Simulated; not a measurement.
# Single-point calculation of GdSn$_{2}$

GdSn$_{2}$ (P2₁/m, 6 atoms in the cell), computed with DFT PBEsol, scalar-relativistic, plane waves, PAW, spin-polarised.

The structure derives from a Materials Project entry. Figures and captions count atoms from 1; the log counts them from 0 in places.

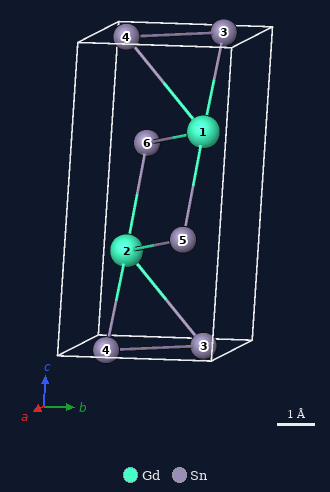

*The structure as given in the input (ball-and-stick view of the cell of the calculation, seen slightly off an axis; atoms are numbered from 1 in the order of the input). An atom can appear more than once, as a periodic image.*

Input:
```yaml
crystal:
  lattice:
    - [4.46498683, 0.0, 0.0]
    - [0.0, 4.35142003, 0.0]
    - [-2.22117649, 0.0, 8.36873688]
  atoms:
    - { symbol: Gd, position: [0.60012181, 0.75, 0.7005543], spin: 7.0 }
    - { symbol: Gd, position: [0.39987819, 0.25, 0.2994457], spin: 7.0 }
    - { symbol: Sn, position: [0.24678815, 0.75, 0.99423949] }
    - { symbol: Sn, position: [0.75321185, 0.25, 0.00576051] }
    - { symbol: Sn, position: [0.93923748, 0.75, 0.37901999] }
    - { symbol: Sn, position: [0.06076252, 0.25, 0.62098001] }
basis:
  ecutwfc: 420
kpoints:
  mp_grid: { grid: [4, 4, 2] }
hamiltonian:
  xc: pbesol
scf:
  occupations: { method: gaussian, width: 0.1 }
  lower_state_search: "off"
output:
  forces: true
  stress: true
  eigenvalues: true
  populations: true
  hubbard: { sites: [{ species: Gd, l: f }] }
magnetization:
  spin_polarized: true
```

Hardware: 8 threads of AMD EPYC (Zen 5), 32 GiB of memory available, shared host.

Launch command:
```bash
dft run input.yaml --threads 8 --pin off --max-ram 14336MiB --backend cpu --events-out ev --progress --plain --runs-dir out
```

Output:
```
Gd: projections on atomic orbitals take those of the free atom [Kr 4d10] 4f7 5s2 5p6 5d1 6s2, of charge +0.00 (hamiltonian.pseudopotentials.projection_atoms); the dataset's partial waves leave at most 2.5e-4 of an orbital's norm unspanned inside its sphere
Engine: dft, x86_64-unknown-linux-gnu
Pseudopotentials: kind: paw
Pseudopotential: Gd, paw, valence charge 18, recommended cutoff 420 eV (normal), Gd.paw
Pseudopotential: Sn, paw, valence charge 14, recommended cutoff 420 eV (normal), Sn.paw
Functional definition: PBEsol
  exchange = pbesol_x
  correlation = pbesol_c
Crystal: 6 atoms, lattice volume = 162.596 Å³
Basis set: ecut = 420 eV, 3199 PW (Γ), exchange–correlation on 60×60×120 points (8 copies of the dense FFT grid, shifted against one another)
Bands: 64, of which v1, the nominal top of the filled ones, is band 46 counted from 1 (45 counted from 0)
Symmetry: 4 space group operations
Space group: P21/m (ITA 11), of the structure as read, at distance tolerance 5.5e-5 Å
Magnetic group: BNS 11.50 (UNI 57), of the structure as read, at distance tolerance 5.5e-5 Å
k-points: 18 of 32
Non-local potential: Gd, projectors of the file, l = 0: 3, l = 1: 2, l = 2: 2, l = 3: 3
Non-local potential: Sn, projectors of the file, l = 0: 2, l = 1: 2, l = 2: 2, l = 3: 2
PAW form: soft (Blöchl's): semilocal exchange-correlation on the pseudo side does not see the compensation charge
PAW frozen core: Gd, regenerated for the run's functional, and the local potential with it (the file was generated under x = pbe(κ = 0.804, μ = 0.2195149727645171), c = pbe(β = 0.06672455060314922))
PAW frozen core: Sn, regenerated for the run's functional, and the local potential with it (the file was generated under x = pbe(κ = 0.804, μ = 0.2195149727645171), c = pbe(β = 0.06672455060314922))
PAW one-centre angular grid: Gd, 590 points (default); XC on 64 Gauss nodes
PAW one-centre angular grid: Sn, 590 points (default); XC on 64 Gauss nodes
Initial density: superposition of atomic densities (chi_scale 0.1, normalization cell, long waves kept (reshape's long-wave potential 0.08 eV rms))
Starting moments: Σ|m| = 14 μB on 2 of 6 sites
Initial wavefunctions: pseudopotential atomic-orbital guess
Functional: x = pbesol(κ = 0.804, μ = 0.12345679012345678), c = pbesol(β = 0.046)
SCF iter   1: F=—  HF=-42255.868956 eV  |F-HF|=—  |Δ(HF+E_count)|=         —  Δρ=1.53e-1 (↑1.53e-1 ↓9.14e-2)  dr2=3.01e1  dr2_m=2.07e1  M=13.442 μB ∫|m|=13.510 μB  β_m=0.64  ethr=3.10e-3  ⟨swp⟩=6.3  Hψ=8774  notcnv=0  defer=5
Mixer restart at iter 1: flushing history
preconditioner: auto → Kerker (q_TF=auto, 2.481 Å⁻¹)  [metal: Δε(μ)=0.004 eV  Ē_g=14.821 eV  σ=0.100 eV  W_gap=0.02  n_scr=44 (ndim 8)  ℏωp=27.3 eV  f_vac=0.000  D(μ)=35.45/eV (n_scr^D=692)]
spin=Collinear: Kerker preconditioning applied to the charge; magnetization (m = ρ↑ − ρ↓) channel mixes plain (no charge-response kernel on spin).
SCF iter   2: F=—  HF=-42256.047557 eV  |F-HF|=—  |Δ(HF+E_count)|=   1.79e-1  Δρ=1.32e-1 (↑7.60e-2 ↓1.32e-1)  dr2=7.39e0  dr2_m=1.58e1  M=14.566 μB ∫|m|=14.889 μB  β_m=0.40  ethr=3.10e-3  ⟨swp⟩=3.4  Hψ=5116  notcnv=0  defer=168
Mixer restart at iter 2: flushing history
preconditioner: auto → Resta (q_TF=auto, 2.481 Å⁻¹)  ε∞=4.2  [insulator: Δε(μ)=0.097 eV  Ē_g=15.318 eV  σ=0.100 eV  W_gap=0.50  n_scr=44 (ndim 8)  ℏωp=27.3 eV  f_vac=0.000  D(μ)=2.78/eV (n_scr^D=14)  ε∞_Penn≈4.2]
spin=Collinear: Resta preconditioning applied to the charge; magnetization (m = ρ↑ − ρ↓) channel mixes plain (no charge-response kernel on spin).
SCF iter   3: F=—  HF=-42253.765988 eV  |F-HF|=—  |Δ(HF+E_count)|=    2.28e0  Δρ=8.50e-2 (↑4.76e-2 ↓8.50e-2)  dr2=4.25e0  dr2_m=6.34e0  M=14.512 μB ∫|m|=14.792 μB  β_m=0.82  ethr=3.10e-3  ⟨swp⟩=2.4  Hψ=4685  notcnv=0  defer=165
Mixer restart at iter 3: flushing history
SCF iter   4: F=—  HF=-42252.391698 eV  |F-HF|=—  |Δ(HF+E_count)|=    1.37e0  Δρ=1.36e-2 (↑1.04e-2 ↓1.36e-2)  dr2=1.69e0  dr2_m=9.78e-2  M=14.067 μB ∫|m|=14.268 μB  β_m=0.30  ethr=3.10e-3  ⟨swp⟩=2.6  Hψ=4745  notcnv=0  defer=191
SCF iter   5: F=—  HF=-42255.784320 eV  |F-HF|=—  |Δ(HF+E_count)|=    3.39e0  Δρ=2.68e-2 (↑5.21e-3 ↓2.68e-2)  dr2=9.01e-1  dr2_m=3.02e-1  M=14.443 μB ∫|m|=14.630 μB  β_m=1.00  ethr=1.84e-3  ⟨swp⟩=3.0  Hψ=3951  notcnv=0  defer=192
SCF iter   6: F=—  HF=-42256.851888 eV  |F-HF|=—  |Δ(HF+E_count)|=    1.07e0  Δρ=8.29e-3 (↑6.85e-3 ↓8.29e-3)  dr2=3.95e-1  dr2_m=1.35e-3  M=14.355 μB ∫|m|=14.514 μB  β_m=0.30  ethr=9.79e-4  ⟨swp⟩=2.0  Hψ=3081  notcnv=0  defer=191
SCF iter   7: F=—  HF=-42257.933451 eV  |F-HF|=—  |Δ(HF+E_count)|=    1.08e0  Δρ=1.72e-3 (↑1.53e-3 ↓1.72e-3)  dr2=1.35e-2  dr2_m=1.42e-3  M=14.300 μB ∫|m|=14.452 μB  β_m=0.30  ethr=4.30e-4  ⟨swp⟩=2.4  Hψ=4508  notcnv=0  defer=191
Mixer restart at iter 7: flushing history
spin-set hold released at iteration 7 (site moments contracting): the magnetisation degrees of freedom join the quasi-Newton model from the next iteration; the mixer history was flushed
SCF iter   8: F=—  HF=-42258.456322 eV  |F-HF|=—  |Δ(HF+E_count)|=   5.23e-1  Δρ=1.88e-3 (↑1.19e-3 ↓1.88e-3)  dr2=1.38e-2  dr2_m=1.05e-3  M=14.317 μB ∫|m|=14.466 μB  β_m=0.65  ethr=1.47e-5  ⟨swp⟩=2.0  Hψ=4065  notcnv=0  defer=200
SCF iter   9: F=—  HF=-42258.988908 eV  |F-HF|=—  |Δ(HF+E_count)|=   5.33e-1  Δρ=3.67e-3 (↑9.03e-4 ↓3.67e-3)  dr2=4.45e-2  dr2_m=3.08e-3  M=14.273 μB ∫|m|=14.417 μB  β_m=0.49  ethr=1.47e-5  ⟨swp⟩=2.1  Hψ=4122  notcnv=0  defer=200
SCF iter  10: F=—  HF=-42258.978859 eV  |F-HF|=—  |Δ(HF+E_count)|=   1.00e-2  Δρ=6.55e-4 (↑4.28e-4 ↓6.55e-4)  dr2=1.54e-3  dr2_m=1.10e-4  M=14.328 μB ∫|m|=14.471 μB  β_m=0.53  ethr=1.47e-5  ⟨swp⟩=2.0  Hψ=4304  notcnv=0  defer=200
SCF iter  11: F=—  HF=-42258.978555 eV  |F-HF|=—  |Δ(HF+E_count)|=   3.04e-4  Δρ=2.23e-4 (↑1.73e-4 ↓2.23e-4)  dr2=1.48e-4  dr2_m=2.65e-5  M=14.321 μB ∫|m|=14.464 μB  β_m=0.75  ethr=1.68e-6  ⟨swp⟩=1.7  Hψ=2674  notcnv=0  defer=200
SCF iter  12: F=—  HF=-42258.978536 eV  |F-HF|=—  |Δ(HF+E_count)|=   1.86e-5  Δρ=1.02e-4 (↑3.36e-5 ↓1.02e-4)  dr2=3.79e-5  dr2_m=4.48e-6  M=14.318 μB ∫|m|=14.461 μB  β_m=0.87  ethr=1.60e-7  ⟨swp⟩=2.0  Hψ=3726  notcnv=0  defer=200
SCF iter  13: F=—  HF=-42258.978541 eV  |F-HF|=—  |Δ(HF+E_count)|=   5.11e-6  Δρ=9.08e-5 (↑2.93e-5 ↓9.08e-5)  dr2=2.21e-5  dr2_m=1.73e-6  M=14.316 μB ∫|m|=14.459 μB  β_m=0.82  ethr=4.12e-8  ⟨swp⟩=2.0  Hψ=3803  notcnv=0  defer=208
SCF iter  14: F=—  HF=-42258.978536 eV  |F-HF|=—  |Δ(HF+E_count)|=   4.71e-6  Δρ=4.03e-6 (↑3.43e-6 ↓4.03e-6)  dr2=9.11e-8  dr2_m=8.02e-9  M=14.317 μB ∫|m|=14.460 μB  β_m=0.87  ethr=2.40e-8  ⟨swp⟩=2.1  Hψ=3171  notcnv=0  defer=208
SCF iter  15: F=-42258.978536 eV  HF=-42258.978536 eV  |F-HF|=3.82e-9  |Δ(HF+E_count)|=   5.54e-8  Δρ=2.21e-6 (↑1.21e-6 ↓2.21e-6)  dr2=1.58e-8  dr2_m=1.13e-9  M=14.317 μB ∫|m|=14.460 μB  ethr=9.91e-11  ⟨swp⟩=12.8  Hψ=11723  notcnv=0
SCF 1 converged in 15 iterations: F = -42258.978536 eV  dr2 = 1.58e-8
  greatest PAW one-centre occupation: 0.998 electrons in one spin orbital (limit 2), on the Gd atom at site 1 (counted from 0), in its partial waves of l = 0
```

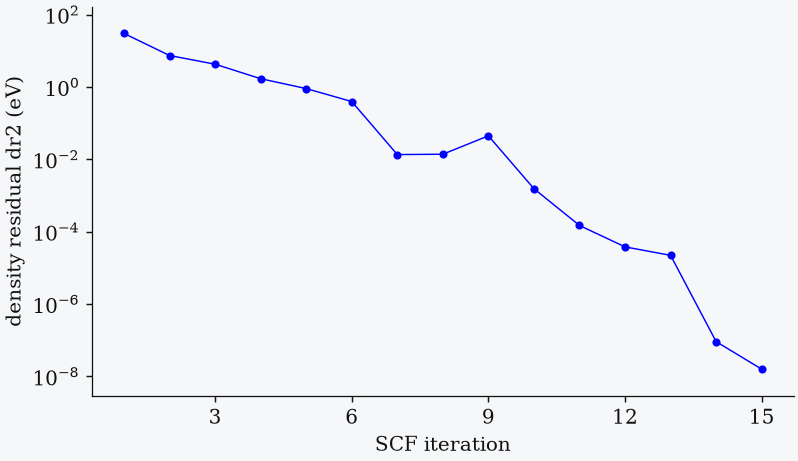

*Convergence of the self-consistent field: density residual dr2 against the SCF iteration.*

The residual comes down, with one marked jump up, by a factor of about 3, at step 9.

```
SCF converged after 15 iterations
Magnetization: 14.3171 μB (53.1586 up, 38.8414 down)
Absolute magnetization: 14.4600 μB (∫|ρ↑−ρ↓|, with the PAW one-centre terms)
Spin contamination: 0.0764 ħ² per cell (⟨S²⟩ above its minimum at these occupations)
Per-site moments (μB) at R_I (Å): [(7.023889302596727, 1.314620363475665), (7.023889302596726, 1.314620363475665), (0.006084593381062864, 1.2856006401941515), (0.006084593381062922, 1.2856006401941515), (-0.015227993647183675, 1.2260315941060602), (-0.015227993647184034, 1.2260315941060602)]
Free energy (F): -42258.978536 eV
Harris-Foulkes:  -42258.978536 eV  (|F-HF|=3.82e-9)
Internal energy: -42258.957109 eV  (E = F + TS)
E sigma→0 (E₀):  -42258.967822 eV
Entropy (-TS):   -0.021428 eV (-3.571 meV/atom)
Fermi energy:    11.813474 eV
--- Per-component energies (eV) ---
  E_band       = -312.224726
  E_kinetic    = 1556.554234
  E_local      = -7334.901675  (includes V_loc(G=0)·N_el)
  E_nonlocal   = 463.437927
  E_hartree    = 3765.808631
  E_xc         = -1980.956681
  E_vxc        = -893.781988  (∫ρ·V_xc dr)
  E_paw        = -28957.341848  (= ΣΔE_a)
  E_vpaw       = -1635.159045  (= ΣTr[D̂ρ^β])
  E_aug_tail   = -0.000002  (compensation charges beyond the density's cutoff)
  E_ewald      = -9774.019395
  E_core_change = 2.461701  (= ΣΔE_core)
  E_smearing   = -0.021428  (= −TS)
  E_closure    = -0.000000  (closes the sum)
  Σ components = -42258.978536   (vs F -42258.978536, Δ=0.00e0)
--- Forces (eV/Å), atoms counted from 1 ---
  atom   1  Gd     0.03163964     0.00000000     0.04145952
  atom   2  Gd    -0.03163964    -0.00000000    -0.04145952
  atom   3  Sn    -0.00786564    -0.00000000    -0.02985917
  atom   4  Sn     0.00786564     0.00000000     0.02985917
  atom   5  Sn     0.03689118    -0.00000000    -0.10383471
  atom   6  Sn    -0.03689118     0.00000000     0.10383471
  max |Σ_I F_I| component: 0.00e0 eV/Å
--- Stress (GPa, compression-positive) ---
       -3.119018       0.000000      -0.118074
        0.000000      -1.943709      -0.000000
       -0.118074      -0.000000      -2.665539
  P = ⅓ Tr σ = -2.5761 GPa (-25.761 kbar)
--- Band table (eV; the first three rows and the last of 36) ---
  k-point 0 ↑: bands = ["-33.0718", "-33.0665", "-10.5709", "-10.5190", "-10.5072", "-10.4822", "-10.4790", "-10.4580", "-9.3393", "-9.2080", "-9.1087", "-9.1052", "-9.0825", "-9.0752", "-9.0113", "-9.0104", "-8.9935", "-8.9902", "-8.9397", "-8.9372", "-8.9271", "-8.9192", "-8.8952", "-8.8550", "-8.8521", "-8.8371", "-8.7973", "-8.7642", "1.9831", "3.4212", "5.4199", "7.3586", "7.3900", "7.3939", "7.3945", "7.3981", "7.3998", "7.4013", "7.4054", "7.4091", "7.4151", "7.4163", "7.4233", "7.4263", "7.4354", "8.4590", "10.0081", "10.2189", "10.3085", "10.7659", "10.9110", "10.9545", "11.1098", "12.5097", "14.0031", "14.2931", "14.3458", "14.4281", "14.4289", "14.4457", "14.5899", "14.7980", "15.5746", "15.5980"]
  k-point 1 ↑: bands = ["-33.0717", "-33.0665", "-10.5722", "-10.5135", "-10.5129", "-10.4874", "-10.4773", "-10.4526", "-9.3393", "-9.2078", "-9.1116", "-9.1051", "-9.0811", "-9.0706", "-9.0134", "-9.0094", "-8.9930", "-8.9927", "-8.9459", "-8.9372", "-8.9204", "-8.9197", "-8.8952", "-8.8550", "-8.8514", "-8.8383", "-8.7982", "-8.7635", "2.3626", "2.6981", "6.2421", "7.3411", "7.3888", "7.3910", "7.3955", "7.4047", "7.4060", "7.4065", "7.4090", "7.4097", "7.4137", "7.4166", "7.4236", "7.4238", "7.4268", "8.4780", "8.7802", "10.0032", "10.3629", "10.9272", "10.9762", "10.9945", "11.6403", "12.6720", "13.7237", "13.8946", "13.9809", "14.1432", "14.3754", "14.5052", "14.8866", "15.5253", "16.1146", "16.5476"]
  k-point 2 ↑: bands = ["-33.0702", "-33.0664", "-10.5701", "-10.5330", "-10.5290", "-10.5256", "-10.4847", "-10.4782", "-9.2789", "-9.1759", "-9.0816", "-9.0799", "-9.0710", "-9.0630", "-9.0350", "-9.0096", "-9.0043", "-8.9831", "-8.9634", "-8.9565", "-8.9408", "-8.9219", "-8.9005", "-8.8703", "-8.8467", "-8.8256", "-8.7930", "-8.7753", "2.5289", "3.8685", "5.7035", "6.5241", "7.3754", "7.3929", "7.3948", "7.4006", "7.4032", "7.4084", "7.4122", "7.4170", "7.4215", "7.4220", "7.4231", "7.4232", "7.4316", "7.4593", "8.2684", "10.3653", "10.4202", "10.7241", "11.1527", "11.2806", "11.8010", "12.3336", "13.1209", "13.6068", "13.6166", "13.8372", "14.3735", "14.9467", "15.2388", "15.7612", "15.9321", "16.0274"]
  k-point 17 ↓: bands = ["-29.9952", "-29.9952", "-9.2100", "-9.2100", "-9.1361", "-9.1361", "-9.1000", "-9.1000", "-9.0263", "-9.0263", "-8.9852", "-8.9852", "-8.9762", "-8.9762", "-8.9482", "-8.9482", "-8.9344", "-8.9344", "-8.8621", "-8.8621", "-8.7973", "-8.7973", "-8.2922", "-8.2922", "-8.2825", "-8.2825", "-8.1507", "-8.1507", "4.8206", "4.8206", "5.4297", "5.4297", "8.0480", "8.0480", "9.9799", "9.9799", "10.4668", "10.4668", "11.0445", "11.0445", "12.4712", "12.4712", "12.5282", "12.5282", "12.5545", "12.5545", "12.5708", "12.5708", "12.5830", "12.5830", "12.5982", "12.5982", "12.6177", "12.6177", "15.0691", "15.0691", "15.4977", "15.4977", "15.8082", "15.8082", "16.3859", "16.3859", "17.1969", "17.1969"]
--- Löwdin populations: 6 sites ---
  site symbol       q [e]    m [muB]
     0     Gd     17.8176     7.1898
     1     Gd     17.8176     7.1898
     2     Sn     14.0161     0.0050
     3     Sn     14.0161     0.0050
     4     Sn     14.0858    -0.0375
     5     Sn     14.0858    -0.0375
  spilling = 0.001751 (of n_electrons = 92.000000)
--- Occupation matrices: 2 shells (Löwdin-built; ε = 2.00e-2, provisional) ---
  Gd0 f_4F: site group Cs (m)
  Gd0 f_4F up     Tr n = 6.9946  λ = 0.999 0.999 0.999 0.999 0.999 1.000 1.000  [7× z3 0.14 A'(0.57)]
  Gd0 f_4F dn     Tr n = 0.1231  λ = 0.010 0.011 0.012 0.018 0.022 0.022 0.027  [7× z3 0.14 A'(0.57)]
  Gd1 f_4F: site group Cs (m)
  Gd1 f_4F up     Tr n = 6.9946  λ = 0.999 0.999 0.999 0.999 0.999 1.000 1.000  [7× z3 0.14 A'(0.57)]
  Gd1 f_4F dn     Tr n = 0.1231  λ = 0.010 0.011 0.012 0.018 0.022 0.022 0.027  [7× z3 0.14 A'(0.57)]
  Tr n, λ and their labels are of the run-group-symmetrised matrices; stabiliser: 4 of 8 elements of G0×{1,Θ} (closed), max defect 2.7e-15 at τ = 4.2e-3
```

File populations.tsv:
```
# site	symbol	l	j	q_up	q_dn
# orbitals = lowdin
# n_electrons = 92.000000
# spilling = 0.001751
# projection_atom_Gd: [Kr 4d10] 4f7 5s2 5p6 5d1 6s2
0	Gd	0_5S	-	0.982623	0.985508
0	Gd	0_6S	-	0.222186	0.205238
0	Gd	1_5P	-	2.990879	2.985056
0	Gd	2_5D	-	1.313447	1.015005
0	Gd	3_4F	-	6.994555	0.123115
1	Gd	0_5S	-	0.982623	0.985508
1	Gd	0_6S	-	0.222186	0.205238
1	Gd	1_5P	-	2.990879	2.985056
1	Gd	2_5D	-	1.313447	1.015005
1	Gd	3_4F	-	6.994555	0.123115
2	Sn	0_5S	-	0.739186	0.747759
2	Sn	1_5P	-	1.275720	1.262601
2	Sn	2_4D	-	4.995618	4.995182
3	Sn	0_5S	-	0.739186	0.747759
3	Sn	1_5P	-	1.275720	1.262601
3	Sn	2_4D	-	4.995618	4.995182
4	Sn	0_5S	-	0.714353	0.722985
4	Sn	1_5P	-	1.315890	1.345335
4	Sn	2_4D	-	4.993871	4.993337
5	Sn	0_5S	-	0.714353	0.722985
5	Sn	1_5P	-	1.315890	1.345335
5	Sn	2_4D	-	4.993871	4.993337
```

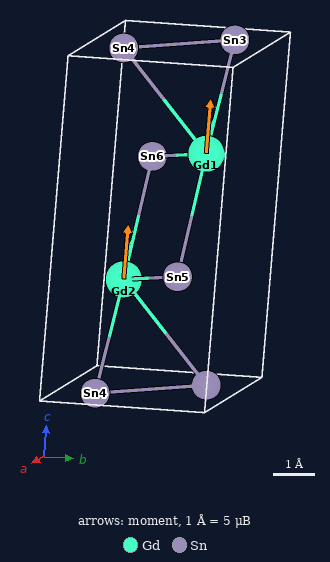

*Magnetic moments of the sites as orange arrows (ball-and-stick view of the cell of the calculation, seen slightly off an axis; atoms are numbered from 1 in the order of the input); small moments hardly show. The run is collinear, so the axis drawn is arbitrary.*

Site moments: Gd1, Gd2 (7.02 μB). They are counted near the atoms and needn't add up to the moment of the cell.

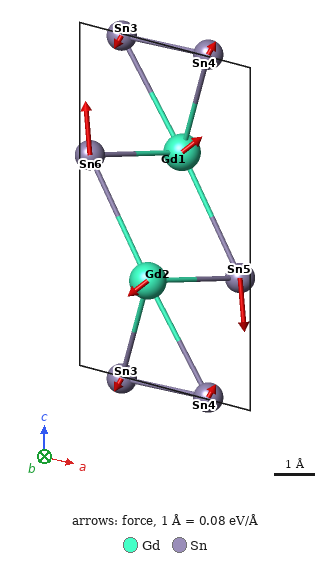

*Forces on the atoms as red arrows (ball-and-stick view of the cell of the calculation, along the b axis; atoms are numbered from 1 in the order of the input).*

The largest act on Sn5, Sn6 (0.11 eV/Å); Gd1, Gd2 (0.05 eV/Å). The geometry is not a stationary point of this energy.

Key numbers:

- outcome: converged
- space group (tolerance 0.01 Å): P2₁/m (11)
- electrons treated: 92
- free energy: −42258.9785 eV
- Fermi energy: 11.813 eV
- gap on the k-point mesh: none (metallic)
- net moment of the cell: 14.32 μB
- integrated absolute moment: 14.46 μB
- pressure: −2.58 GPa
- largest force (length of the vector): 0.110 eV/Å
- wall time: 1.9 s (CPU time 13 s)
- peak memory: 0.98 GiB

Remarks:

The electronic state found may not be the lowest one.
